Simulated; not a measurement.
# Bands of WSe₂ along high-symmetry lines

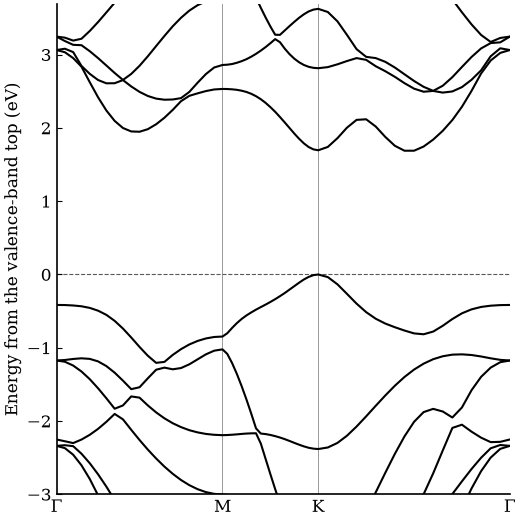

A single layer of WSe₂ with a hexagonal cell, 3.3 Å from its lowest to its highest nuclei, with a = 3.270 Å in the plane. These bands were computed with PBEsol (a plane-wave cutoff of 300 eV and 9 × 9 × 1 k-points). Zero is the top of the valence band.

On the lines shown, the highest filled state is at K, the lowest empty one between K and Γ (about 45 % of the way from K). The gap is 1.69 eV, only 6 meV less than the smallest vertical one. Another minimum, at K, lies only 6 meV higher. PBEsol as a rule gives too small a gap, so the measured one is probably larger. Spin–orbit coupling is left out.

Measured cost: 51 s on 4 threads of Intel Xeon at 2.50GHz (Skylake/Cascade Lake), shared host (SCF, optical response and bands, PBEsol, WSe2, 3 atoms, k-mesh 9×9×1, cutoff 300 eV, dense mesh 21×21×1).
